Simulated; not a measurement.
# Run report: Al3Ru3F, single-point calculation

System: Al3Ru3F (slab, 7 atoms in the cell).
Method: DFT, PBEsol, plane waves, PAW, no spin polarisation.

The structure derives from an entry of the Crystallography Open Database.

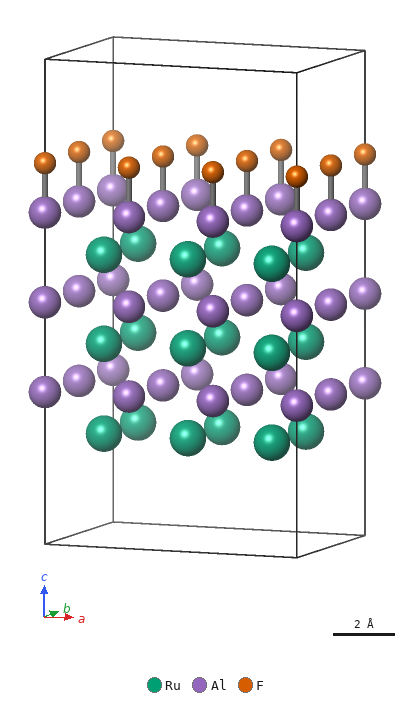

*The structure (ball-and-stick view of the 3 × 2 repeat of the cell, with the vacuum cut short, seen slightly off an axis).*

**Summary**

| quantity | value |
| --- | --- |
| outcome | converged |
| electrons treated | 64 |
| free energy | −19825.1642 eV |
| Fermi energy | 1.307 eV |
| gap on the k-point mesh | none (metallic) |
| largest force (length of the vector) | 0.726 eV/Å |
| hardware | 1 thread of Arm Neoverse V1, 24 GiB of memory available, shared host |
| wall time | 11 s |
| peak memory | 0.41 GiB |

Settings chosen away from the usual ones: kpoints.mp_grid.grid set to [8, 8, 1] (from [10, 10, 1]); scf.mixing.algorithm set to broyden; scf.mixing.beta set to 0.7; scf.mixing.ndim set to 8. These settings are looser than, or depart from, a standard set-up, so the numbers are not reference values for this system.

**The input**
```yaml
crystal:
  lattice:
    - [2.9764078229, 0.0, 0.0]
    - [0.0, 2.9764078229, 0.0]
    - [0.0, 0.0, 26.4410195574]
  atoms:
    - { symbol: Ru, position: [0.5, 0.5, 0.3214702059] }
    - { symbol: Al, position: [0.0, 0.0, 0.3777541139] }
    - { symbol: Ru, position: [0.5, 0.5, 0.4340380218] }
    - { symbol: Al, position: [0.0, 0.0, 0.4902389851] }
    - { symbol: Ru, position: [0.5, 0.5, 0.5456298938] }
    - { symbol: Al, position: [0.0, 0.0, 0.6026876259] }
    - { symbol: F, position: [0.0, 0.0, 0.6645493108] }
basis:
  ecutwfc: 420
kpoints:
  mp_grid: { grid: [8, 8, 1] }
hamiltonian:
  xc: pbesol
scf:
  occupations: { method: gaussian, width: 0.1 }
  mixing: { algorithm: broyden, beta: 0.7, ndim: 8 }
output:
  forces: true
  eigenvalues: true
efield:
  axis: 3
  dipole_correction: true
  ramp_width: 0.04
```

Run as:
```bash
dft run input.yaml --threads 1 --pin off --max-ram 2560MiB --backend cpu --events-out ev --progress --plain --runs-dir out
```

**The program's output**
```
Engine: dft, aarch64-unknown-linux-gnu
Pseudopotentials: kind: paw
Pseudopotential: Ru, paw, valence charge 16, recommended cutoff 420 eV (normal), Ru.paw
Pseudopotential: Al, paw, valence charge 3, recommended cutoff 420 eV (normal), Al.paw
Pseudopotential: F, paw, valence charge 7, recommended cutoff 420 eV (normal), F.paw
Functional definition: PBEsol
  exchange = pbesol_x
  correlation = pbesol_c
Crystal: 7 atoms, lattice volume = 234.241 Å³
Basis set: ecut = 420 eV, 4453 PW (Γ), exchange–correlation on 40×40×360 points (8 copies of the dense FFT grid, shifted against one another)
Bands: 39, of which v1, the nominal top of the filled ones, is band 32 counted from 1 (31 counted from 0)
Symmetry: 8 space group operations
Space group: P4mm (ITA 99), of the structure as read, at distance tolerance 6.2e-5 Å
k-points: 15 of 64
Non-local potential: Ru, projectors of the file, l = 0: 3, l = 1: 2, l = 2: 2, l = 3: 1
Non-local potential: Al, projectors of the file, l = 0: 2, l = 1: 2, l = 2: 1
Non-local potential: F, projectors of the file, l = 0: 2, l = 1: 2, l = 2: 1
PAW form: soft (Blöchl's): semilocal exchange-correlation on the pseudo side does not see the compensation charge
PAW frozen core: Ru, regenerated for the run's functional, and the local potential with it (the file was generated under x = pbe(κ = 0.804, μ = 0.2195149727645171), c = pbe(β = 0.06672455060314922))
PAW frozen core: Al, regenerated for the run's functional, and the local potential with it (the file was generated under x = pbe(κ = 0.804, μ = 0.2195149727645171), c = pbe(β = 0.06672455060314922))
PAW frozen core: F, regenerated for the run's functional, and the local potential with it (the file was generated under x = pbe(κ = 0.804, μ = 0.2195149727645171), c = pbe(β = 0.06672455060314922))
PAW one-centre angular grid: Ru, 590 points (default); XC on 64 Gauss nodes
PAW one-centre angular grid: Al, 110 points (default); XC on 64 Gauss nodes
PAW one-centre angular grid: F, 110 points (default); XC on 64 Gauss nodes
Initial density: superposition of atomic densities (neutral atoms: chi_scale 0, normalization atom), corrected by the library's trained network
Initial wavefunctions: pseudopotential atomic-orbital guess
Functional: x = pbesol(κ = 0.804, μ = 0.12345679012345678), c = pbesol(β = 0.046)
SCF iter   1: F=—  HF=-19825.207897 eV  |F-HF|=—  |Δ(HF+E_count)|=         —  Δρ=8.60e-3  dr2=3.03e-1  ethr=1.77e-3  p=-0.201 e·Å  D=-1.55e-1 V/Å  ΔV_dip=4.10 eV  dr2_dipole=4.20e-3  V_vac-E_F(+/−)=8.37/4.27 eV  ⟨swp⟩=10.6  Hψ=3375  notcnv=0
efield: sawtooth ramp at fractional position 0.9730 (placed from the atoms, in the widest stretch of the axis that holds none; the zero of the levels goes with the place), width 0.0400; the density the first Hamiltonian is built on has a dipole p = -0.201 e·Å; the dipole correction subtracts the counter field D = -1.55e-1 V/Å, which shifts the + side's vacuum level by +4.10 eV against the − side's; the planar-averaged density in the ramp window peaks in size at 4.4e-5 e/Å³
preconditioner: auto → LDOS  [metal: Δε(μ)=0.013 eV  Ē_g=6.569 eV  σ=0.100 eV  W_gap=0.07  n_scr=38 (ndim 8)  ℏωp=15.3 eV  f_vac=0.556  D(μ)=6.54/eV (n_scr^D=46)  β=0.7 kept]
SCF iter   2: F=—  HF=-19825.167266 eV  |F-HF|=—  |Δ(HF+E_count)|=   4.06e-2  Δρ=3.97e-3  dr2=4.43e-2  ethr=4.73e-4  p=-0.230 e·Å  D=-1.78e-1 V/Å  ΔV_dip=4.71 eV  dr2_dipole=4.95e-3  V_vac-E_F(+/−)=9.18/4.47 eV  ⟨swp⟩=2.1  Hψ=1090  notcnv=0  defer=19  κ⁻¹=1.0e0(r=1)
SCF iter   3: F=—  HF=-19825.164499 eV  |F-HF|=—  |Δ(HF+E_count)|=   2.77e-3  Δρ=1.35e-3  dr2=7.08e-3  ethr=6.92e-5  p=-0.232 e·Å  D=-1.79e-1 V/Å  ΔV_dip=4.75 eV  dr2_dipole=2.70e-7  V_vac-E_F(+/−)=9.18/4.43 eV  ⟨swp⟩=2.2  Hψ=966  notcnv=0  defer=19  κ⁻¹=6.3e-2(r=2)
SCF iter   4: F=—  HF=-19825.164351 eV  |F-HF|=—  |Δ(HF+E_count)|=   1.47e-4  Δρ=4.42e-4  dr2=4.48e-4  ethr=1.11e-5  p=-0.235 e·Å  D=-1.82e-1 V/Å  ΔV_dip=4.81 eV  dr2_dipole=1.26e-5  V_vac-E_F(+/−)=9.27/4.46 eV  ⟨swp⟩=2.8  Hψ=952  notcnv=0  defer=19  κ⁻¹=5.1e-3(r=3)
SCF iter   5: F=—  HF=-19825.164350 eV  |F-HF|=—  |Δ(HF+E_count)|=   1.52e-6  Δρ=1.52e-4  dr2=5.86e-5  ethr=7.00e-7  p=-0.234 e·Å  D=-1.81e-1 V/Å  ΔV_dip=4.79 eV  dr2_dipole=7.32e-7  V_vac-E_F(+/−)=9.25/4.47 eV  ⟨swp⟩=2.8  Hψ=892  notcnv=0  defer=19  κ⁻¹=6.9e-4(r=4)
SCF iter   6: F=—  HF=-19825.164201 eV  |F-HF|=—  |Δ(HF+E_count)|=   1.49e-4  Δρ=2.84e-5  dr2=1.82e-6  ethr=9.16e-8  p=-0.234 e·Å  D=-1.81e-1 V/Å  ΔV_dip=4.79 eV  dr2_dipole=9.80e-9  V_vac-E_F(+/−)=9.26/4.47 eV  ⟨swp⟩=2.1  Hψ=876  notcnv=0  defer=19  κ⁻¹=2.0e-5(r=5)
SCF iter   7: F=—  HF=-19825.164204 eV  |F-HF|=—  |Δ(HF+E_count)|=   2.83e-6  Δρ=1.04e-5  dr2=2.71e-7  ethr=2.84e-9  p=-0.234 e·Å  D=-1.81e-1 V/Å  ΔV_dip=4.79 eV  dr2_dipole=1.24e-9  V_vac-E_F(+/−)=9.25/4.47 eV  ⟨swp⟩=3.1  Hψ=1249  notcnv=0  defer=19  κ⁻¹=2.1e-6(r=6)
SCF iter   8: F=-19825.164205 eV  HF=-19825.164205 eV  |F-HF|=6.66e-8  |Δ(HF+E_count)|=   4.48e-7  Δρ=4.34e-6  dr2=5.15e-8  ethr=1.56e-10  p=-0.234 e·Å  D=-1.81e-1 V/Å  ΔV_dip=4.79 eV  dr2_dipole=2.98e-13  V_vac-E_F(+/−)=9.25/4.47 eV  ⟨swp⟩=15.1  Hψ=3225  notcnv=0
SCF 1 converged in 8 iterations: F = -19825.164205 eV  dr2 = 5.15e-8
  greatest PAW one-centre occupation: 0.999 electrons in one spin orbital (limit 2), on the Ru atom at site 0 (counted from 0), in its partial waves of l = 0
SCF converged after 8 iterations
Stability not checked: this state was not tested for a lower state beside it, because the mixer in use, unlike msr1, does not test its closes by its own steps (another_mixer; see scf.mixing.algorithm and scf.lower_state_search)
Free energy (F): -19825.164205 eV
Harris-Foulkes:  -19825.164205 eV  (|F-HF|=6.66e-8)
Internal energy: -19825.130451 eV  (E = F + TS)
E sigma→0 (E₀):  -19825.147328 eV
Entropy (-TS):   -0.033754 eV (-4.822 meV/atom)
Fermi energy:    1.307303 eV
Dipole field:    D = -0.181049 V/Å  (p = -0.234368 e·Å, saw-weighted, corrected)
Work function:   Φ+ = 9.2545 eV   Φ− = 4.4675 eV
Levels:          The Fermi level and band energies are counted from a zero that moves with the ramp; work functions are not
--- Per-component energies (eV) ---
  E_band       = -1248.177666
  E_kinetic    = 1830.307206
  E_local      = -74449.569484  (includes V_loc(G=0)·N_el)
  E_nonlocal   = 1145.450438
  E_hartree    = 35944.437744
  E_xc         = -766.088478
  E_vxc        = -905.742799  (∫ρ·V_xc dr)
  E_paw        = -11760.227396  (= ΣΔE_a)
  E_vpaw       = -749.540829  (= ΣTr[D̂ρ^β])
  E_aug_tail   = 0.001445  (compensation charges beyond the density's cutoff)
  E_efield     = 0.021216  (sawtooth field / dipole correction)
  E_vefield    = -7.954599  (∫n·V_field dr)
  E_ewald      = 28229.677111
  E_core_change = 0.859748  (= ΣΔE_core)
  E_smearing   = -0.033754  (= −TS)
  E_closure    = -0.000000  (closes the sum)
  Σ components = -19825.164205   (vs F -19825.164205, Δ=0.00e0)
--- Forces (eV/Å), atoms counted from 1 ---
  atom   1  Ru     0.00000000     0.00000000     0.72649412
  atom   2  Al    -0.00000000     0.00000000    -0.19062136
  atom   3  Ru     0.00000000     0.00000000    -0.53964359
  atom   4  Al    -0.00000000     0.00000000    -0.02545650
  atom   5  Ru    -0.00000000     0.00000000     0.09114767
  atom   6  Al     0.00000000     0.00000000    -0.06183431
  atom   7  F      0.00000000     0.00000000     0.00010859
  max |Σ_I F_I| component: 1.95e-4 eV/Å
--- Band table (eV; the first three rows and the last of 15) ---
  k-point 0: bands = ["-70.5006", "-70.4898", "-70.4084", "-40.6905", "-40.5346", "-40.4709", "-40.4387", "-40.4387", "-40.4250", "-40.4250", "-40.3717", "-40.3717", "-20.4915", "-8.0215", "-6.7044", "-4.9539", "-3.5121", "-2.4672", "-2.2352", "-1.9472", "-1.8145", "-1.4239", "-1.1342", "-0.8934", "-0.8934", "-0.1066", "-0.1066", "0.6922", "0.6922", "1.2009", "1.3686", "1.3686", "1.5395", "1.7001", "1.9156", "4.1474", "5.3422", "6.1201", "7.3788"]
  k-point 1: bands = ["-70.4982", "-70.4875", "-70.4059", "-40.6867", "-40.5316", "-40.4711", "-40.4677", "-40.4553", "-40.4359", "-40.4224", "-40.4039", "-40.3689", "-20.4706", "-7.7298", "-6.4467", "-4.7891", "-3.3463", "-2.3924", "-2.1364", "-1.8699", "-1.6760", "-1.3520", "-1.2604", "-0.9398", "-0.8739", "-0.2147", "-0.0523", "0.3887", "0.7257", "0.9536", "1.2014", "1.3904", "1.4123", "1.6340", "1.6815", "4.3128", "5.6282", "6.3952", "6.8383"]
  k-point 2: bands = ["-70.4923", "-70.4818", "-70.4000", "-40.6776", "-40.5490", "-40.5283", "-40.5236", "-40.4810", "-40.4603", "-40.4293", "-40.4162", "-40.3622", "-20.4196", "-6.9026", "-5.7569", "-4.4717", "-2.8640", "-2.3372", "-2.1251", "-1.8662", "-1.6987", "-1.4818", "-0.9476", "-0.8263", "-0.7723", "-0.3121", "0.0830", "0.2377", "0.4870", "0.4966", "0.7240", "0.8963", "1.1576", "1.5055", "2.1437", "4.4259", "4.9260", "6.1376", "6.6836"]
  k-point 14: bands = ["-70.4677", "-70.4580", "-70.3753", "-40.6418", "-40.6307", "-40.6307", "-40.6069", "-40.6069", "-40.5629", "-40.5629", "-40.4941", "-40.4292", "-20.2166", "-4.5660", "-3.8829", "-3.1360", "-3.1360", "-2.6280", "-2.4010", "-2.2936", "-2.2936", "-1.7990", "-1.7990", "-1.3593", "-0.3918", "-0.3918", "0.2703", "1.3857", "1.3857", "2.1266", "2.8630", "2.9525", "2.9827", "3.4990", "3.4990", "4.8245", "5.5865", "5.5865", "5.9187"]
```
